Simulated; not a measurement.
# A test for a periodic distortion in a T-VSe2 monolayer in a cell of 2 units, part 3 of 3

Does a charge-density wave form in a T-VSe2 monolayer in a cell of 2 units, and how would photoemission show it?

DFT, LDA, plane-wave PAW, default files, scalar-relativistic.

So far, work function, upper face (eV): step 2 (the plain sheet) 5.31; step 3 (relaxation) 5.34.

## 4. Effective bands

The supercell folds the bands of 2 small cells together. Projecting each state on the small cell's wave vectors undoes that and gives the initial-state part of what angle-resolved photoemission maps, without matrix elements.

input.yaml reads:

```yaml
crystal:
  lattice:
    - [5.0325, 2.90551523, 0.0]
    - [-1.6775, 2.90551523, 0.0]
    - [0.0, 0.0, 18.067]
  atoms:
    - { symbol: Se, position: [0.6772363252, 0.0140552794, 0.583674942] }
    - { symbol: Se, position: [0.1772088355, 0.514004787, 0.5836657445] }
    - { symbol: V, position: [0.0105789974, 0.01411952, 0.4995017176], spin: 2.0 }
    - { symbol: V, position: [0.5106230331, 0.5140420653, 0.4995094335], spin: 2.0 }
    - { symbol: Se, position: [0.843916471, 0.5140048943, 0.415336109] }
    - { symbol: Se, position: [0.3439571879, 1.014130894, 0.4153424233] }
magnetization:
  spin_polarized: true
kpoints:
  mp_grid: { grid: [8, 14, 1] }
scf:
  occupations: { method: fermi_dirac, width: 0.02 }
  n_extra_bands: 9
hamiltonian:
  xc: lda
  pseudopotentials: { kind: paw }
output:
  forces: true
  write_potential: true
  volumetric_format: []
  efg: { contact_densities: true }
  dos:
    projected: true
    de: 0.05
    e_range: [-30, 12]
    method: { smearing: { sigma: 0.15, scheme: gaussian } }
  eigenstates:
    kpoints:
      - [0.0, 0.33333333, 0.0]
      - [-0.05, 0.31666667, 0.0]
      - [-0.1, 0.3, 0.0]
      - [-0.15, 0.28333333, 0.0]
      - [-0.2, 0.26666667, 0.0]
      - [-0.25, 0.25, 0.0]
      # [... 39 more points ...]
      - [0.0, 0.26666667, 0.0]
      - [0.0, 0.3, 0.0]
    e_range: [-4.0, 2.5]
    unfold: { supercell_matrix: [[2, 1, 0], [0, 1, 0], [0, 0, 1]] }
```

Run with:

```console
> dft run input.yaml --threads 4 --pin off --max-ram 12288MiB --backend cpu --events-out ev --progress --plain --runs-dir out
```

Numbers of over 12 decimals in the logs are rounded to 6 here.

Log:

```text
[...]
Crystal: 6 atoms, lattice volume = 352.234 Å³
Basis set: ecut = 420 eV, 6929 PW (Γ)
Bands: 54, of which v1, the nominal top of the filled ones, is band 45 counted from 1 (44 counted from 0)
Symmetry: 1 space group operations
[...]
k-points: 58 of 112 (time reversal used)
[...]
Starting moments: Σ|m| = 4 μB on 2 of 6 sites
[...]
SCF iter   1: F=—  HF=-27259.997388 eV  |F-HF|=—  |Δ(HF+E_count)|=         —  Δρ=4.31e-2 (↑4.31e-2 ↓2.21e-2)  dr2=3.82e0  dr2_m=3.02e0  M=0.899 μB ∫|m|=1.137 μB  β_m=0.30  ethr=3.10e-3  ⟨swp⟩=9.5  Hψ=25828  notcnv=0
[...]
SCF iter  11: F=-27257.856195 eV  HF=-27257.856195 eV  |F-HF|=2.26e-10  |Δ(HF+E_count)|=   9.55e-9  Δρ=1.28e-7 (↑9.90e-8 ↓1.28e-7)  dr2=2.18e-10  dr2_m=4.08e-12  M=0.903 μB ∫|m|=1.132 μB  ethr=4.60e-12  ⟨swp⟩=5.5  Hψ=33340  notcnv=0
SCF 1 converged in 11 iterations: F = -27257.856195 eV  dr2 = 2.18e-10
[...]
SCF converged after 11 iterations
Magnetization: 0.9028 μB (45.4514 up, 44.5486 down)
Absolute magnetization: 1.1286 μB (∫|ρ↑−ρ↓|, with the PAW one-centre terms)
[...]
Per-site moments (μB) at R_I (Å): [(-0.017604, 1.015750), (-0.017613, 1.015664), (0.416865, 1.015664), (0.416838, 1.015736), (-0.017605, 1.015702), (-0.017619, 1.015736)]
Free energy (F): -27257.856195 eV
[...]
Internal energy: -27257.851477 eV  (E = F + TS)
E sigma→0 (E₀):  -27257.853836 eV
Entropy (-TS):   -0.004718 eV (-0.786 meV/atom)
Fermi energy:    0.027373 eV
[...]
--- Forces (eV/Å), atoms counted from 1 ---
  atom   1  Se     0.00701882     0.00431774     0.00264396
  atom   2  Se     0.00735814     0.00556325     0.00264234
  atom   3  V      0.00098615    -0.00110691    -0.00011996
  atom   4  V     -0.00153768    -0.00056885    -0.00023277
  atom   5  Se    -0.00680443    -0.00255368    -0.00345396
  atom   6  Se    -0.00699290    -0.00565435    -0.00301336
  max |Σ_I F_I| component: 1.53e-3 eV/Å
--- PAW observables at the nuclei: V_zz in 10²¹ V/m², potentials from the cell's mean, atoms counted from 1 ---
  atom   1  Se V_zz =   -12.162292   η = 0.0210   by run symmetry: allowed
            electrostatic potential = -4701.224336 V   contact ρ = 261632.381827 e/Å³   contact ρ_s (e/Å³): all electrons +0.054022, valence +0.076960
  atom   2  Se V_zz =   -12.165387   η = 0.0209   by run symmetry: allowed
[...]
atom   3  V  V_zz =    -5.279046   η = 0.0299   by run symmetry: allowed
[...]
atom   4  V  V_zz =    -5.279185   η = 0.0298   by run symmetry: allowed
[...]
atom   5  Se V_zz =   -12.162579   η = 0.0200   by run symmetry: allowed
[...]
atom   6  Se V_zz =   -12.165499   η = 0.0200   by run symmetry: allowed
[...]
--- Band table (eV; the first three rows and the last of 116) ---
  k-point 0 ↑: bands = [... 41 lower, -1.0280, -0.7637, -0.2906, -0.2899, 0.0126, 0.5612, 0.8431, 0.8449, ... 5 higher]
  k-point 1 ↑: bands = [... 41 lower, -1.6147, -0.4630, -0.4401, -0.3570, -0.0623, 0.5862, 0.8109, 0.9223, ... 5 higher]
  k-point 2 ↑: bands = [... 41 lower, -1.3646, -1.0803, -0.7663, -0.1207, 0.0011, 0.6612, 0.8179, 0.9270, ... 5 higher]
  k-point 57 ↓: bands = [... 41 lower, -2.1541, -1.0225, -1.0225, -0.4584, -0.4583, 0.9551, 0.9551, 1.4414, ... 5 higher]
```

It took 2 min on 4 threads of Arm Neoverse V2, shared host; peak memory 1.7 GiB; 7.8 min of CPU time.

This step gave:

```
free energy               : -27257.8562 eV
energy at zero smearing   : -27257.8538 eV
smearing term TS          : 0.004718 eV
Fermi energy              : 0.02737 eV
magnetization             : 0.9028 μB
absolute magnetization    : 1.129 μB
site moments              : -0.01760, -0.01761, 0.4169, 0.4168, -0.01761, -0.01762 μB
DOS at the Fermi level    : 4.073 states/eV/cell
work function, upper face : 5.341 eV
work function, lower face : 5.341 eV
```

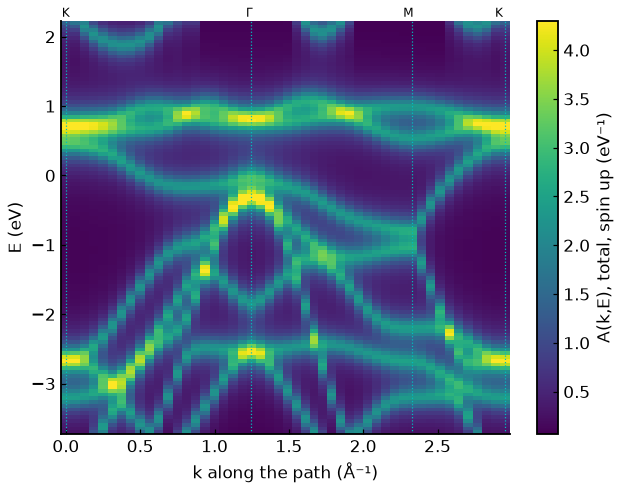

A(k,E), total, spin up over k along the path and E. Zero: Fermi level.

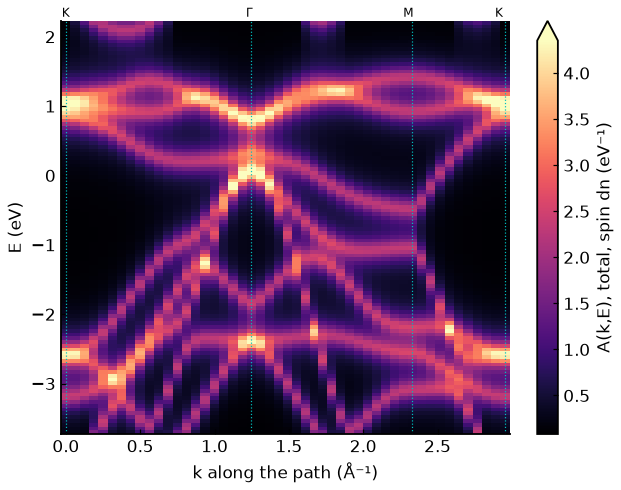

A(k,E), total, spin dn over k along the path and E. Zero: Fermi level.

Peaks of A(k,E) at the labelled points: for each region the eleven nearest the zero at most, each over 6 % of that point's highest, and the highest may be left out; weight and spread sum the levels within three half widths or 0.3 eV, so near peaks share levels. Peaks of the spectral function:

```csv
point,weight on,E (eV),A (1/eV),weight near the peak,rms spread of levels (eV)
K,total,-3.2,4.787,2,0.011
K,total,-2.62,8.209,4,0.04
K,total,0.74,6.682,6,0.214
K,total,1.02,6.036,5,0.153
Γ,total,-2.46,7.047,4,0.076
Γ,total,-1.84,4.84,2,0.004
Γ,total,-0.3,5.622,5,0.174
Γ,total,0.04,7.463,6,0.233
Γ,total,0.8,8.986,5,0.184
M,total,-3.14,4.21,2,0.056
M,total,-2.62,4.431,4,0.22
M,total,-2.2,4.95,3,0.172
M,total,-1.04,5.104,3,0.123
M,total,-0.5,3.005,2,0.153
M,total,0.54,2.805,2,0.196
M,total,0.96,4.57,3,0.202
M,total,1.4,2.669,2,0.211
```

The DOS has structure finer than the step of the table below, so its rows give means over 1 eV, whole bins alone (the curve runs from -16.3 to 2.23 eV). Peaks (eV: height): total -12.6: 10.0, -4.6: 8.75, -2.5: 8.57, 0.9: 13.5; Se 4p -4.6: 7.01, -3.2: 4.63, -2.3: 5.15, -1.3: 3.77; V 3d -2.5: 3.46, -0.2: 3.50, 0.9: 9.66; Se 4s -12.6: 9.13; V 4s -14.2: 0.366, -5.0: 0.230, 0.9: 0.108.

* holds the states left over by the projection beside any projected weight of its own. The DOS by E, zero at the Fermi level; means over each step; values in states/eV/cell:

```csv
E (eV),total,Se 4p,V 3d,Se 4s,V 4s,V 4p*
-15,0.0300,4.4e-4,0,0.0189,0.0106,1.4e-5
-14,1.19,0.0396,0.00275,0.827,0.317,0.00367
-13,5.53,0.134,0.249,4.91,0.210,0.0250
-12,1.24,0.0149,0.0724,1.14,0.00637,0.00506
-11,0,0,0,0,0,0
-10,0,0,0,0,0,0
-9,0,0,0,0,0,0
-8,0,0,0,0,0,0
-7,0,0,0,0,0,0
-6,0.537,0.387,0.0841,0.00661,0.0541,0.00508
-5,4.15,3.19,0.590,0.112,0.187,0.0744
-4,3.94,2.85,0.794,0.114,0.112,0.0727
-3,6.52,4.13,2.13,0.118,0.0451,0.0934
-2,5.70,3.99,1.46,0.111,0.0313,0.102
-1,3.22,2.14,0.979,0.0295,0.00872,0.0648
0,3.72,0.691,2.92,0.0224,0.0157,0.0664
1,8.07,1.97,5.94,0.0179,0.0682,0.0671
```

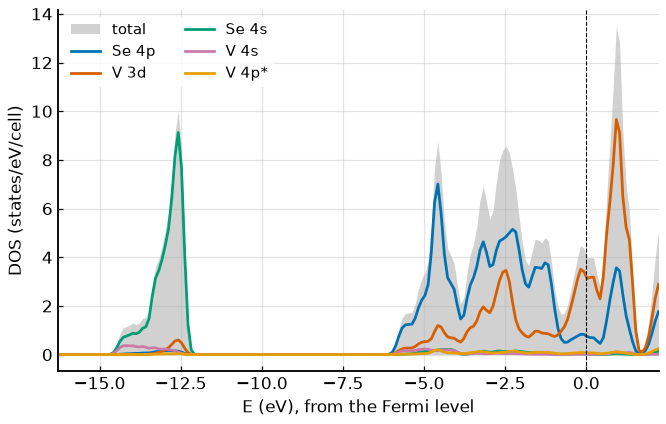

DOS against E.

Sums over each group's atoms; a table of it gives point samples, which can step over narrow peaks. DOS of the group against E, zero at the Fermi level; values in states/eV:

```csv
E (eV),layer 2: V 3d,layer 3: Se 4p,layer 1: Se 4p,layer 3: Se 4s,layer 1: Se 4s,layer 2: V 4s
-16,0,0,0,0,0,0
-14,0.00159,0.0206,0.0206,0.425,0.425,0.355
-12,4.4e-4,3.5e-5,3.5e-5,0.00321,0.00321,9.2e-6
-10,0,0,0,0,0,0
-8,0,0,0,0,0,0
-6,0.0268,0.0611,0.0611,7.3e-4,7.3e-4,0.0180
-4,0.621,1.13,1.13,0.0580,0.0580,0.120
-2,0.946,1.88,1.88,0.0619,0.0619,0.0308
0,3.26,0.387,0.387,0.0126,0.0126,0.0147
2,1.33,0.390,0.390,0.0269,0.0269,0.00829
```

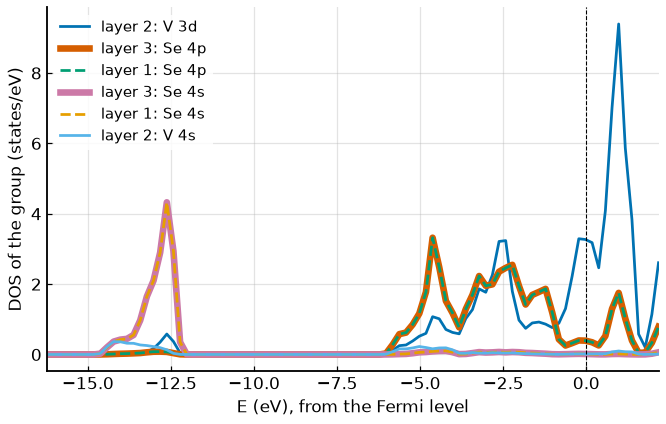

DOS of the group against E.

This run's widths, added to any smearing of the DOS itself: Gaussian 0.6 eV, Lorentzian 0.05 eV plus 0.08 an eV of depth. Intensity against binding energy, zero at the Fermi level; values in % of the maximum within 13 eV:

```csv
binding energy (eV),21.2 eV,60 eV,1486.7 eV,9251.7 eV
-1,1.32,1.51,1.45,0.549
0,20.6,64.4,14.6,3.38
1,50.5,43.9,47.1,12.2
2,84.5,61.6,82.0,22.7
3,88.2,82.2,83.7,23.0
4,61.0,37.1,61.9,18.5
5,54.6,25.5,57.0,17.4
6,11.9,6.29,13.1,4.46
7,2.44,1.63,3.70,1.95
8,1.16,1.07,2.96,2.13
9,0.701,1.04,3.55,3.05
10,0.476,1.42,5.71,5.38
11,0.346,2.98,13.1,12.9
12,-,11.8,52.9,52.9
13,-,20.1,94.8,94.7
14,-,7.80,40.2,39.8
15,-,2.58,13.0,12.8
16,-,1.09,5.23,5.12
```

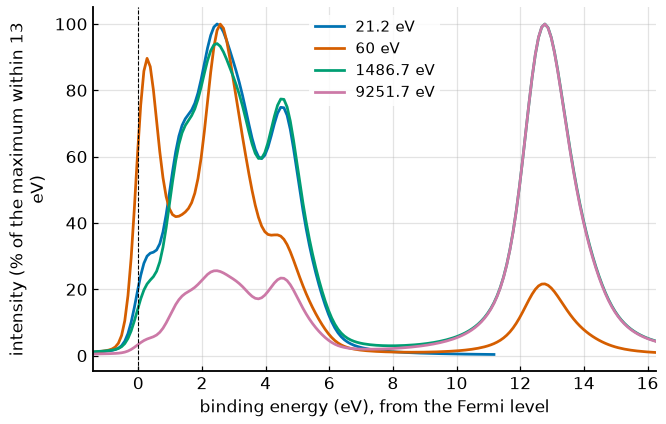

Intensity, plotted against binding energy.

Maxima picked by a test of local sharpness, so broad peaks and shoulders can be missing; peaks within 0.45 eV of a curve's cut are left out. Valence peaks, by row:

```csv
photon energy (eV),binding energy (eV),height (% of the maximum within 13 eV),main shell,its share (%)
21.2,4.5,75.08,Se 4p,92.66
21.2,2.5,100,Se 4p,83.79
60,12.75,21.66,Se 4s,68.83
60,2.6,100,V 3d,95.11
60,0.3,89.73,V 3d,98.92
1487,12.75,100,Se 4s,97.04
1487,4.5,77.59,Se 4p,88.73
1487,2.45,94.13,Se 4p,88.34
9252,12.75,100,Se 4s,98.91
9252,4.5,23.42,Se 4p,72.67
9252,2.45,25.61,Se 4p,80.29
```

From the Fermi level. The planar mean, electrostatic potential by z:

```csv
z (Å),"planar mean, electrostatic potential (eV)"
0,5.34
1,5.34
2,5.34
3,5.34
4,5.34
5,5.31
6,4.75
7,-2.86
8,-5.27
9,-8.45
10,-5.35
11,-3.20
12,4.67
13,5.31
14,5.34
15,5.34
16,5.34
17,5.34
```

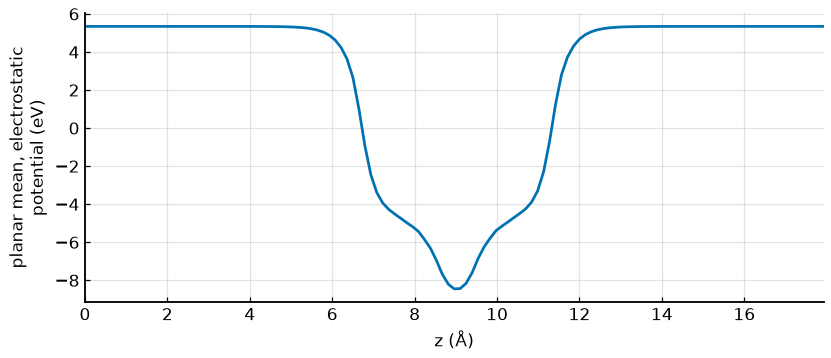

Planar mean, electrostatic potential against z.

The intensity has structure finer than the step of the table below, so its rows give means over 2 eV, whole bins alone (the curve runs from -16.3 to 1.43 eV). Peaks (eV: height): Se K-beta valence -2.7: 100.0; Se K-beta valence, E along x -2.8: 92.5; Se K-beta valence, E along y -2.8: 92.5; Se K-beta valence, E along z -2.6: 115; Se L3-N1 -12.8: 99.9.

Shapes are the site's partial DOS without matrix elements, which overweights lines from ligand s bands. The intensity by emission energy less the core level's binding energy, zero at the Fermi level; means over each step; values in % of the unpolarised maximum:

```csv
emission energy less the core level's binding energy (eV),Se K-beta valence,"Se K-beta valence, E along x","Se K-beta valence, E along y","Se K-beta valence, E along z",Se L3-N1,V L-alpha
-14,3.45,3.51,3.51,3.32,58.4,2.21
-12,4.68,4.75,4.75,4.53,67.7,3.98
-10,6.78,6.90,6.89,6.55,14.6,0.928
-8,14.2,14.8,14.7,13.0,5.34,1.26
-6,42.6,45.0,45.0,37.9,4.32,8.64
-4,87.4,84.8,84.8,92.5,6.30,42.3
-2,90.3,82.5,82.5,106,5.15,65.0
0,40.0,36.6,36.6,46.7,1.88,43.6
```

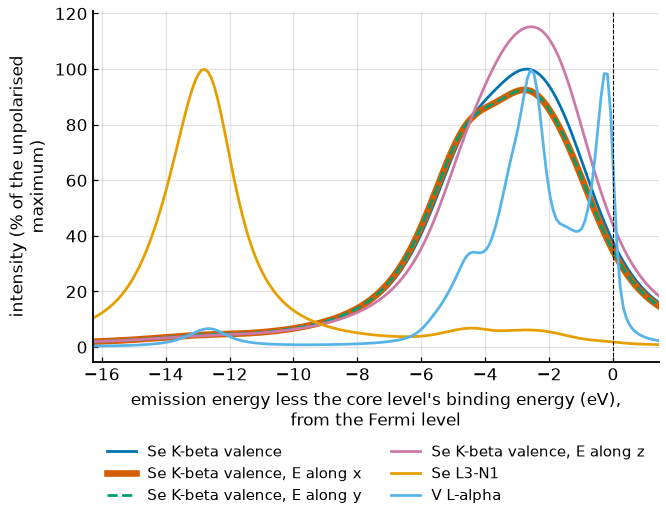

Intensity against emission energy less the core level's binding energy.

Sums over each group's atoms; left-over states aren't shared out by site. Site centres, by row:

```csv
group,element,shell,occupied states,centre of occupied part (eV),centre up to the window's top (eV)
layer 1,Se,4s,3.702,-12.26,-12.14
layer 1,Se,4p,8.625,-3.178,-2.565
layer 2,V,4s,0.9885,-9.436,-8.618
layer 2,V,3d,7.839,-2.713,-0.7944
layer 3,Se,4s,3.702,-12.26,-12.14
layer 3,Se,4p,8.625,-3.178,-2.565
```

Recipe: projected DOS times atomic cross section and asymmetry factor (linear light, 10° from the polarisation), occupied states only, Fermi edge at 77 K, a Lorentzian width of 0.05 eV growing by 0.08 eV per eV of binding energy, and a resolution of 0.6 eV. Each atom is damped by exp[−depth/(λ cos θ)], θ = 0° from the normal, λ from the universal curve. Curves are cut 10 eV under the photon energy, above any shell that the free atom's threshold puts out of reach, or at the lower edge of the window: 11.2 eV at 21.2 eV, 16.3 eV at 60 eV, 16.3 eV at 1486.7 eV and 16.3 eV at 9251.7 eV. A star in tables and legends marks shells that hold the states left over by the projection (1.1 % of the filled ones), a stand-in for orbitals that the files don't project on. Matrix elements of the solid and inelastic losses aren't modelled, nor non-dipole terms, which matter above 3 keV.

Share of each shell in the spectrum's area (%), by photon energy:

```csv
shell,21.2 eV,60 eV,1486.7 eV,9251.7 eV
Se 4s,0.0,10.1,41.2,74.6
Se 4p,86.0,4.3,54.0,23.7
V 4s,0.1,0.6,1.3,1.6
V 3d,13.9,84.9,3.4,0.1
```

States with weight above 0.08 nearest the zero at K of the zone, within the window kept, -4.0 to 2.5 eV (levels that the program groups as degenerate share a row):

```csv
E (eV),"weight, total",spin
-2.58,1.00,down
-2.58,1.00,down
0.45,1.00,up
0.72,1.00,up
0.72,1.00,up
0.86,1.00,down
1.06,1.00,down
1.06,1.00,down
2.43,1.00,up
2.43,1.00,up
```

States with weight above 0.08 nearest the zero at Γ of the zone, within the window kept, -4.0 to 2.5 eV (levels that the program groups as degenerate share a row):

```csv
E (eV),"weight, total",spin
-0.32,1.00,up
-0.32,1.00,up
-0.01,1.00,up
0.06,1.00,down
0.06,1.00,down
0.35,1.00,down
0.81,1.00,down
0.81,1.00,down
0.82,1.00,up
0.82,1.00,up
```

States with weight above 0.08 nearest the zero at M of the zone, within the window kept, -4.0 to 2.5 eV (levels that the program groups as degenerate share a row):

```csv
E (eV),"weight, total",spin
-2.20,1.00,up
-2.18,1.00,down
-1.05,1.00,up
-1.05,1.00,down
-0.79,1.00,up
-0.48,1.00,down
0.53,1.00,up
0.93,1.00,down
0.99,1.00,up
1.41,1.00,down
```

The largest force component on a free atom is 0.007 eV/Å, so the atoms are at rest for these settings too. At the Fermi level the DOS is 4.07 states/eV a cell, and on the broadened curves V 3d holds 78 % of the total there.

## 5. Summary of results

| Quantity | Value |
| --- | --- |
| least gap of the main run, on its meshes and path | under 0.05 eV or none |
| weight of the stored levels near the edges (6 eV each way at most) held by levels of under half a state | 1 %, in 0.3 levels a point |
| work function, upper face | 5.34 eV |
| strongest listed peak within 13 eV of the zero, at 1486.7 eV | 12.8 eV binding, mostly Se 4s |
| strongest listed peak within 13 eV of the zero, at 21.2 eV | 2.5 eV binding, mostly Se 4p |
| V 3d centre of the filled part | -2.71 eV (3.9 states an atom) |
| DOS at the Fermi level, a formula unit's cell | 2.04 against 1.73 states/eV in the plain cell (other meshes) |

**Reading.** In a T-VSe2 monolayer in a cell of 2 units, 96 % of the unfolded weight of the stored levels near the edges (6 eV each way at most) lies in levels of weight 0.8 or more, which follow one band of the small cell, and 1 % in levels under 0.5; close or degenerate levels can share a band's weight without a visible splitting, and the cell has no clear gap on its mesh. The gain in energy isn't known, since no plain cell was relaxed on a matching mesh. After relaxation the atoms stand up to 0.00 Å off the plain lattice's sites, so the start's displacements died away: from this one start no distortion of this period was found. At 21.2 eV the valence spectrum has its highest listed peaks within 10.8 eV at 2.5 eV (Se 4p) and 4.5 eV (Se 4p). At 1486.7 eV the valence spectrum has its highest listed peaks within 13 eV at 2.5 eV (Se 4p), 4.5 eV (Se 4p) and 12.8 eV (Se 4s). The shell named is the one with most of the intensity, cross sections included, not always the one with most states there. In the main run, from 1486.7 eV towards hard X-rays the Se 4s share grows by 33 points, as its cross section falls more slowly with photon energy than those of the shells it gains on. The state is magnetic, reached from one typed start. Small or evenly spaced maxima in the DOS and spectra can be ripples of the k-mesh. Point labels of the unfolded spectra are those of the small cell's ideal zone; band tables of other cells use their own zones, and a strained cell shifts the points a little. In an ordered cell, fractional weights come from the new period, which folds the small cell's bands onto each other and mixes them.

[Logs are printed without paths, hosts, clocks, repeated set-up lines and the standing remarks that a program may print on its own settings, such as how far it seeks lower states.]

[Hosts, paths, dates, database ids (printed as entryN), source tags and the programs' standing remarks are cut or masked in the printed files.]

[Maps of the electrostatic potential energy from the program leave out the sawtooth potential of an applied field or a dipole correction, so their vacuum need not be flat; work functions include it.]
